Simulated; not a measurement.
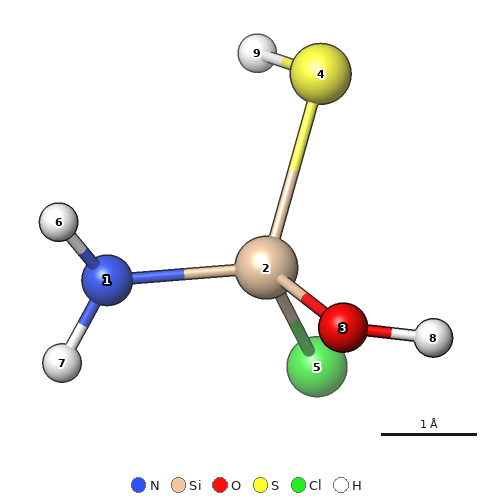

Fig. 1: The input geometry (ball-and-stick view, seen at a tilt; atoms are numbered from 1 in the order of the input).

**Molecular dynamics, with input and output: SiNH4SClO**

SiNH4SClO, computed with RKS revPBE-d4/def2-SVP.

The geometry comes from this level: PBE0-D4/def2-TZVP. Figures and captions count atoms from 1; the log counts them from 0 in places.

**Input**
```yaml
crystal:
  periodic: [false, false, false]
  atoms:
    - {symbol: N, position_ang: [0.781626, 1.078789, 0.534858]}
    - {symbol: Si, position_ang: [-0.171580, -0.235253, 0.078341]}
    - {symbol: O, position_ang: [0.395332, -1.666522, 0.622429]}
    - {symbol: S, position_ang: [-0.253693, -0.390038, -2.035482]}
    - {symbol: Cl, position_ang: [-2.034300, 0.076205, 0.895515]}
    - {symbol: H, position_ang: [1.654681, 1.262819, 0.069695]}
    - {symbol: H, position_ang: [0.745348, 1.456645, 1.467060]}
    - {symbol: H, position_ang: [-0.177338, -2.431956, 0.543156]}
    - {symbol: H, position_ang: [-0.851577, 0.803012, -2.192672]}
basis:
  gaussian: {orbitals: def2-SVP}
hamiltonian: {xc: {name: revPBE}, dispersion: d4}
md: {timestep: 0.5 fs, n_steps: 20, ensemble: nvt_nose_hoover, temperature: 1500, initial_velocities: maxwell_boltzmann, seed: 52}
```

Run on 4 threads of AMD EPYC, 15 GiB of memory available, shared host.

Run as:
```bash
dft run in.yaml --threads 4 --pin off --events-out ev --progress --plain --max-ram 10444MiB
```

**The program's output**
```
Functional definition: revPBE
  name "revPBE"
  cite "Zhang & Yang, Phys. Rev. Lett. 80, 890 (1998) doi:10.1103/PhysRevLett.80.890"
  cite "Perdew, Burke & Ernzerhof, Phys. Rev. Lett. 77, 3865 (1996) doi:10.1103/PhysRevLett.77.3865"
  parameter kappa = 1.245
  parameter beta = 0.06672455060314922
  exchange = pbe_x(kappa = kappa, mu = beta*pi^2/3)
  correlation = pbe_c(beta = beta)
1143 factors; their error is unknown
mean field evaluation 1: about -34811.0487 eV, gradient 7.8e1 eV
mean field evaluation 2: about -34768.4747 eV, gradient 1.5e2 eV
mean field evaluation 4: about -34822.2304 eV, gradient 9.7e0 eV
mean field evaluation 8: about -34822.4353 eV, gradient 3.8e-2 eV
mean field evaluation 16: about -34822.3603 eV, gradient 9.0e-5 eV
mean field -34822.36030310 eV, -1279.6981376953 hartree, gradient 3.7e-5 eV, S^2 0.000000; 0 other end points of the search recorded, 0 dependent functions left out
the calculation of the forces begins
reference -34822.36034232 eV, -1279.6981391368 hartree; 33, 33 occupied and 69, 69 virtual orbitals, 1143 factors
md step     0: t =     0.00 fs  T =  1500.0 K  F+E_penalty+E_count = -34823.11976983 eV  E_kin = 1.357230 eV  conserved = -34821.76253984 eV  (28 SCF iters)
these checks for a lower state are left out or cut short: starts, cluster_reference, orbital_swaps, neighbouring_geometries, increment
1143 factors; their error is unknown
mean field -34822.30021290 eV, -1279.6959294213 hartree, gradient 1.4e-5 eV, S^2 0.000000; 0 other end points of the search recorded, 0 dependent functions left out
[... from here on the field's lines of each further geometry are left out, up to the last ...]
md step     1: t =     0.50 fs  T =  1436.3 K  F+E_penalty+E_count = -34823.06072839 eV  E_kin = 1.299611 eV  conserved = -34821.76111800 eV  (29 SCF iters, 3 dispersion substeps)
md step     2: t =     1.00 fs  T =  1311.7 K  F+E_penalty+E_count = -34822.94428239 eV  E_kin = 1.186844 eV  conserved = -34821.75744207 eV  (29 SCF iters, 3 dispersion substeps)
md step     3: t =     1.50 fs  T =  1186.6 K  F+E_penalty+E_count = -34822.82731232 eV  E_kin = 1.073632 eV  conserved = -34821.75369375 eV  (29 SCF iters, 3 dispersion substeps)
md step     4: t =     2.00 fs  T =  1120.5 K  F+E_penalty+E_count = -34822.76641723 eV  E_kin = 1.013810 eV  conserved = -34821.75264069 eV  (29 SCF iters, 3 dispersion substeps)
md step     5: t =     2.50 fs  T =  1130.8 K  F+E_penalty+E_count = -34822.77787201 eV  E_kin = 1.023190 eV  conserved = -34821.75474779 eV  (28 SCF iters, 3 dispersion substeps)
md step     6: t =     3.00 fs  T =  1186.0 K  F+E_penalty+E_count = -34822.83070762 eV  E_kin = 1.073104 eV  conserved = -34821.75771454 eV  (29 SCF iters, 3 dispersion substeps)
md step     7: t =     3.50 fs  T =  1237.4 K  F+E_penalty+E_count = -34822.87880446 eV  E_kin = 1.119592 eV  conserved = -34821.75938333 eV  (29 SCF iters, 3 dispersion substeps)
md step     8: t =     4.00 fs  T =  1253.2 K  F+E_penalty+E_count = -34822.89317306 eV  E_kin = 1.133917 eV  conserved = -34821.75949732 eV  (29 SCF iters, 3 dispersion substeps)
md step     9: t =     4.50 fs  T =  1226.5 K  F+E_penalty+E_count = -34822.86828197 eV  E_kin = 1.109722 eV  conserved = -34821.75888123 eV  (29 SCF iters, 3 dispersion substeps)
md step    10: t =     5.00 fs  T =  1164.5 K  F+E_penalty+E_count = -34822.81149948 eV  E_kin = 1.053696 eV  conserved = -34821.75821185 eV  (29 SCF iters, 3 dispersion substeps)
md step    11: t =     5.50 fs  T =  1078.8 K  F+E_penalty+E_count = -34822.73322007 eV  E_kin = 0.976165 eV  conserved = -34821.75755712 eV  (29 SCF iters, 3 dispersion substeps)
md step    12: t =     6.00 fs  T =   982.9 K  F+E_penalty+E_count = -34822.64528798 eV  E_kin = 0.889331 eV  conserved = -34821.75655737 eV  (29 SCF iters, 3 dispersion substeps)
md step    13: t =     6.50 fs  T =   896.3 K  F+E_penalty+E_count = -34822.56533162 eV  E_kin = 0.811020 eV  conserved = -34821.75501706 eV  (29 SCF iters, 3 dispersion substeps)
md step    14: t =     7.00 fs  T =   846.0 K  F+E_penalty+E_count = -34822.51826030 eV  E_kin = 0.765515 eV  conserved = -34821.75356392 eV  (29 SCF iters, 3 dispersion substeps)
md step    15: t =     7.50 fs  T =   854.9 K  F+E_penalty+E_count = -34822.52605612 eV  E_kin = 0.773505 eV  conserved = -34821.75349604 eV  (29 SCF iters, 3 dispersion substeps)
md step    16: t =     8.00 fs  T =   922.5 K  F+E_penalty+E_count = -34822.58906606 eV  E_kin = 0.834681 eV  conserved = -34821.75547997 eV  (29 SCF iters, 3 dispersion substeps)
md step    17: t =     8.50 fs  T =  1016.5 K  F+E_penalty+E_count = -34822.67708930 eV  E_kin = 0.919734 eV  conserved = -34821.75863059 eV  (29 SCF iters, 3 dispersion substeps)
md step    18: t =     9.00 fs  T =  1086.3 K  F+E_penalty+E_count = -34822.74270839 eV  E_kin = 0.982951 eV  conserved = -34821.76124437 eV  (29 SCF iters, 3 dispersion substeps)
md step    19: t =     9.50 fs  T =  1090.8 K  F+E_penalty+E_count = -34822.74715989 eV  E_kin = 0.986961 eV  conserved = -34821.76191818 eV  (28 SCF iters, 3 dispersion substeps)
the calculation of the forces begins
reference -34821.92279887 eV, -1279.6820597114 hartree; 33, 33 occupied and 69, 69 virtual orbitals, 1143 factors
1143 factors; their error is unknown
mean field evaluation 192: about -34821.9228 eV, gradient 1.2e-3 eV
mean field -34821.92276084 eV, -1279.6820583138 hartree, gradient 1.4e-5 eV, S^2 0.000000; 1 other end points of the search recorded, 0 dependent functions left out
the calculation of the forces begins
reference -34821.92279887 eV, -1279.6820597114 hartree; 33, 33 occupied and 69, 69 virtual orbitals, 1143 factors
md step    20: t =    10.00 fs  T =  1021.6 K  F+E_penalty+E_count = -34822.68236782 eV  E_kin = 0.924337 eV  conserved = -34821.75998851 eV  (28 SCF iters, 3 dispersion substeps)
```

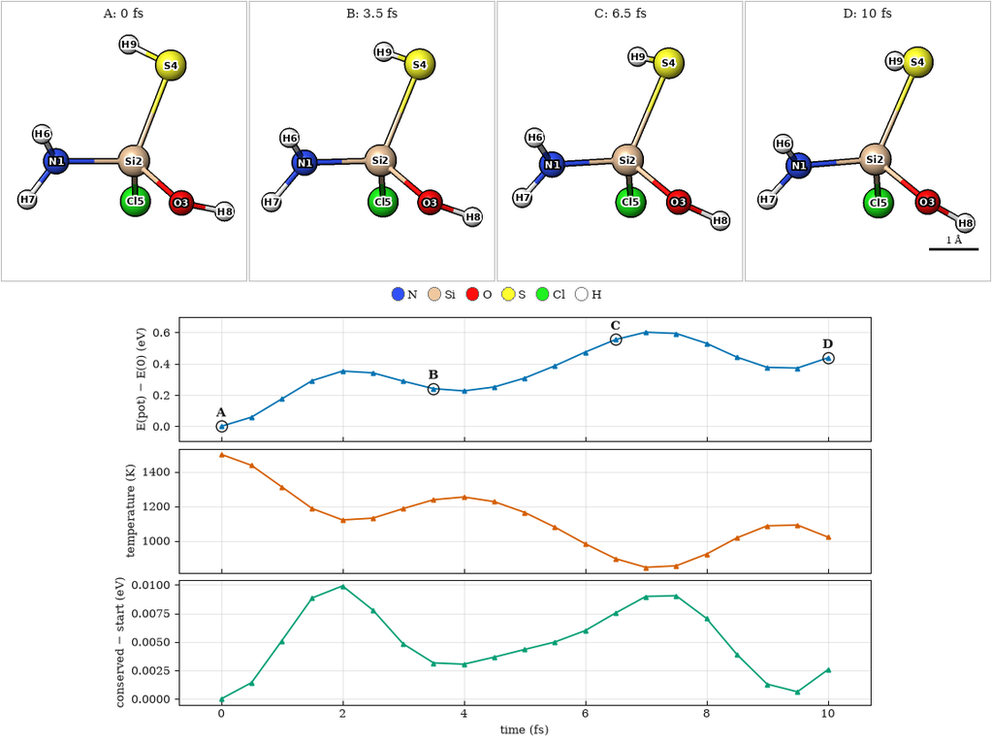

Fig. 2: Frames of the molecular dynamics (ball-and-stick, seen at a tilt) above the curves, on which the letters mark them. The trajectory kept here has 21 frames over 10 fs. The temperature starts at 1500 K, ranges from 846 to 1500 K and averages 996 K over the second half. The potential energy ends 0.437 eV above its first value. The conserved quantity stays within 0.0099 eV. After an unweighted best fit of the last frame on the first, the root-mean-square displacement is 0.23 Å, and H9 has moved furthest (0.45 Å).

```
Total energy: -34822.68240585 eV, -1279.7099747531 hartree
Atom 0 at     0.733879     1.091600     0.645111 Å, force    -1.522798     1.126908     1.834184 eV/Å
Atom 1 at    -0.154512    -0.177807     0.065703 Å, force    -0.593584    -2.426955    -0.905218 eV/Å
Atom 2 at     0.306299    -1.684436     0.592634 Å, force     1.750832     0.876176     0.042465 eV/Å
Atom 3 at    -0.233039    -0.427078    -2.112700 Å, force    -0.975079     1.074260     0.818813 eV/Å
Atom 4 at    -1.982047     0.073108     0.924745 Å, force    -1.407470     0.386682     0.265097 eV/Å
Atom 5 at     1.617827     1.267918     0.297982 Å, force     2.658696     0.788537    -0.891319 eV/Å
Atom 6 at     0.476702     1.614088     1.508312 Å, force     0.284662    -0.522863    -0.759672 eV/Å
Atom 7 at    -0.259260    -2.414816     0.789976 Å, force    -0.995416    -0.795718     0.083464 eV/Å
Atom 8 at    -1.357669     0.416042    -1.988073 Å, force     0.800155    -0.507027    -0.487814 eV/Å
Dipole moment:     0.123041     0.212796     0.232556 e Å
```

**Trajectory as extended XYZ (Å, eV, eV/Å), 11 of the 21 frames kept, from step=0 to step=20**
```
9
Properties=species:S:1:pos:R:3:forces:R:3 step=0 time_fs=0.0 energy=-34823.11977 temperature=1500.0
N     0.7816    1.0788    0.5349   -0.0555   0.2955  -0.1029
Si   -0.1716   -0.2353    0.0783   -0.3469   0.3328  -0.4049
O     0.3953   -1.6665    0.6224    0.8948  -0.5965   0.5150
S    -0.2537   -0.3900   -2.0355    0.1987  -0.4238  -0.4543
Cl   -2.0343    0.0762    0.8955   -0.6327   0.1283   0.2693
H     1.6547    1.2628    0.0697    0.5793   0.1348  -0.3018
H     0.7453    1.4566    1.4671   -0.0154   0.2570   0.6178
H    -0.1773   -2.4320    0.5432   -0.4074  -0.5580  -0.0617
H    -0.8516    0.8030   -2.1927   -0.2150   0.4298  -0.0763
9
Properties=species:S:1:pos:R:3:forces:R:3 step=2 time_fs=1.0 energy=-34822.94428 temperature=1311.7
N     0.7757    1.0745    0.5402   -2.5529   0.8370   3.2314
Si   -0.1684   -0.2273    0.0785   -0.5942  -0.2088  -0.5578
O     0.3840   -1.6662    0.6179    1.2803  -0.1437   0.5591
S    -0.2514   -0.3940   -2.0434    0.3545  -0.6079  -0.2299
Cl   -2.0279    0.0756    0.8981   -0.7254   0.1636   0.2691
H     1.6090    1.2508    0.1146    3.3167   0.7631  -1.6858
H     0.7185    1.4919    1.5104    0.0401  -0.6088  -1.3095
H    -0.1765   -2.4316    0.5752   -0.7299  -0.9129  -0.1007
H    -0.9057    0.7602   -2.1597   -0.3893   0.7184  -0.1758
9
Properties=species:S:1:pos:R:3:forces:R:3 step=4 time_fs=2.0 energy=-34822.76642 temperature=1120.5
N     0.7682    1.0709    0.5477   -3.4048   1.4185   4.7201
Si   -0.1654   -0.2194    0.0786   -0.8312  -0.7724  -0.7213
O     0.3734   -1.6660    0.6137    1.2564  -0.2493   0.5554
S    -0.2490   -0.3982   -2.0514    0.3504  -0.4883  -0.0632
Cl   -2.0217    0.0750    0.9007   -0.8218   0.1990   0.2699
H     1.5940    1.2459    0.1439    4.3838   1.0221  -2.1292
H     0.6920    1.5216    1.5417    0.1172  -1.1254  -2.3034
H    -0.1823   -2.4396    0.6062   -0.6416  -0.7000  -0.0989
H    -0.9636    0.7242   -2.1283   -0.4085   0.6958  -0.2293
9
Properties=species:S:1:pos:R:3:forces:R:3 step=6 time_fs=3.0 energy=-34822.83071 temperature=1186.0
N     0.7584    1.0682    0.5584   -1.2676   2.3227   4.0199
Si   -0.1627   -0.2118    0.0783   -1.0361  -1.3284  -0.9047
O     0.3636   -1.6660    0.6098    0.9228  -0.8001   0.5730
S    -0.2465   -0.4025   -2.0594    0.1472  -0.1025   0.0716
Cl   -2.0157    0.0745    0.9035   -0.9224   0.2336   0.2739
H     1.6190    1.2503    0.1538    2.4641   0.6115  -1.1478
H     0.6666    1.5407    1.5515    0.1664  -1.2894  -2.4983
H    -0.1941   -2.4541    0.6363   -0.2437  -0.0423  -0.1256
H    -1.0251    0.6946   -2.0991   -0.2308   0.3950  -0.2620
9
Properties=species:S:1:pos:R:3:forces:R:3 step=8 time_fs=4.0 energy=-34822.89317 temperature=1253.2
N     0.7478    1.0671    0.5718    1.6741   3.0117   2.3560
Si   -0.1604   -0.2046    0.0778   -1.1750  -1.8245  -1.0923
O     0.3543   -1.6664    0.6063    0.5526  -1.3876   0.6280
S    -0.2439   -0.4069   -2.0674   -0.1980   0.3974   0.2028
Cl   -2.0099    0.0740    0.9063   -1.0212   0.2674   0.2815
H     1.6672    1.2604    0.1529   -0.2693   0.0119   0.1241
H     0.6428    1.5476    1.5378    0.1638  -1.0983  -2.0020
H    -0.2083   -2.4689    0.6652    0.1830   0.6565  -0.1996
H    -1.0889    0.6687   -2.0724    0.0900  -0.0345  -0.2985
9
Properties=species:S:1:pos:R:3:forces:R:3 step=10 time_fs=5.0 energy=-34822.81150 temperature=1164.5
N     0.7383    1.0681    0.5868    3.6881   2.9348   0.3773
Si   -0.1585   -0.1981    0.0768   -1.2218  -2.2073  -1.2458
O     0.3454   -1.6677    0.6031    0.3464  -1.6843   0.6794
S    -0.2414   -0.4111   -2.0753   -0.5801   0.8558   0.3408
Cl   -2.0045    0.0737    0.9092   -1.1115   0.2994   0.2904
H     1.7134    1.2708    0.1528   -2.0694  -0.3764   0.9200
H     0.6205    1.5443    1.5053    0.0668  -0.4649  -0.7327
H    -0.2208   -2.4776    0.6922    0.4299   1.0790  -0.2834
H    -1.1517    0.6425   -2.0486    0.4516  -0.4360  -0.3462
9
Properties=species:S:1:pos:R:3:forces:R:3 step=12 time_fs=6.0 energy=-34822.64529 temperature=982.9
N     0.7313    1.0710    0.6020    4.7549   2.0228  -1.9235
Si   -0.1570   -0.1923    0.0755   -1.1779  -2.4548  -1.3262
O     0.3367   -1.6700    0.6004    0.3808  -1.5585   0.6755
S    -0.2391   -0.4150   -2.0832   -0.9084   1.1847   0.4792
Cl   -1.9993    0.0734    0.9121   -1.1907   0.3270   0.2969
H     1.7404    1.2778    0.1612   -2.8555  -0.5261   1.2565
H     0.5987    1.5369    1.4663   -0.1840   0.6266   1.2666
H    -0.2293   -2.4763    0.7164    0.4155   1.0975  -0.3264
H    -1.2103    0.6122   -2.0281    0.7655  -0.7192  -0.3987
9
Properties=species:S:1:pos:R:3:forces:R:3 step=14 time_fs=7.0 energy=-34822.51826 temperature=846.0
N     0.7275    1.0754    0.6160    5.0902   0.8638  -3.7484
Si   -0.1558   -0.1873    0.0737   -1.0709  -2.5827  -1.3167
O     0.3282   -1.6731    0.5980    0.6637  -1.0141   0.5806
S    -0.2371   -0.4187   -2.0908   -1.1317   1.3595   0.6055
Cl   -1.9945    0.0732    0.9151   -1.2591   0.3487   0.2978
H     1.7405    1.2798    0.1815   -2.8842  -0.4972   1.2681
H     0.5751    1.5355    1.4394   -0.5202   1.6708   3.0490
H    -0.2340   -2.4647    0.7376    0.1326   0.7089  -0.2898
H    -1.2615    0.5751   -2.0114    0.9796  -0.8577  -0.4462
9
Properties=species:S:1:pos:R:3:forces:R:3 step=16 time_fs=8.0 energy=-34822.58907 temperature=922.5
N     0.7272    1.0803    0.6274    4.3639   0.4866  -3.4574
Si   -0.1551   -0.1833    0.0714   -0.9323  -2.6177  -1.2273
O     0.3201   -1.6769    0.5960    1.1334  -0.1879   0.3922
S    -0.2354   -0.4219   -2.0983   -1.2269   1.3880   0.7084
Cl   -1.9900    0.0730    0.9183   -1.3180   0.3644   0.2924
H     1.7135    1.2772    0.2138   -2.1348  -0.2971   0.9576
H     0.5467    1.5493    1.4404   -0.6021   1.6868   2.9780
H    -0.2376   -2.4465    0.7561   -0.3511   0.0350  -0.1634
H    -1.3035    0.5298   -1.9990    1.0679  -0.8582  -0.4806
9
Properties=species:S:1:pos:R:3:forces:R:3 step=18 time_fs=9.0 energy=-34822.74271 temperature=1086.3
N     0.7299    1.0857    0.6366    2.0736   0.8935  -1.0269
Si   -0.1547   -0.1801    0.0688   -0.7749  -2.5666  -1.0808
O     0.3127   -1.6809    0.5943    1.5945   0.5858   0.1715
S    -0.2340   -0.4247   -2.1056   -1.1795   1.2867   0.7806
Cl   -1.9858    0.0730    0.9215   -1.3678   0.3763   0.2810
H     1.6667    1.2718    0.2549   -0.2879   0.1324   0.2209
H     0.5128    1.5787    1.4689   -0.2418   0.6336   1.1493
H    -0.2446   -2.4279    0.7731   -0.8294  -0.6061   0.0004
H    -1.3354    0.4764   -1.9912    1.0132  -0.7356  -0.4960
9
Properties=species:S:1:pos:R:3:forces:R:3 step=20 time_fs=10.0 energy=-34822.68237 temperature=1021.6
N     0.7339    1.0916    0.6451   -1.5228   1.1269   1.8342
Si   -0.1545   -0.1778    0.0657   -0.5936  -2.4270  -0.9052
O     0.3063   -1.6844    0.5926    1.7508   0.8762   0.0425
S    -0.2330   -0.4271   -2.1127   -0.9751   1.0743   0.8188
Cl   -1.9820    0.0731    0.9247   -1.4075   0.3867   0.2651
H     1.6178    1.2679    0.2980    2.6587   0.7885  -0.8913
H     0.4767    1.6141    1.5083    0.2847  -0.5229  -0.7597
H    -0.2593   -2.4148    0.7900   -0.9954  -0.7957   0.0835
H    -1.3577    0.4160   -1.9881    0.8002  -0.5070  -0.4878
```

**Results in brief**

| quantity | value |
| --- | --- |
| outcome | finished |
| mean temperature over the second half | 996 K |
| trajectory | 20 steps, 10 fs |
| ensemble | nvt_nose_hoover |
| temperature in the input | 1500 K |
| time step | 0.5 fs |
| potential energy (last step) | −34822.6824 eV |
| mean-field energy (last step) | −34821.9228 eV |
| dispersion energy (last step) | −0.7596 eV |
| SCF solution under orbital rotations (last step) | stable |
| largest force (length of the vector) (last step) | 2.913 eV/Å |
| dipole moment (last step) | 1.63 D |
| wall time | 8 s (CPU time 28 s) |
| peak memory | 0.44 GiB |

So short a trajectory is not equilibrated. The temperature stays far from the 1500 K of the thermostat over the second half: the run isn't equilibrated.
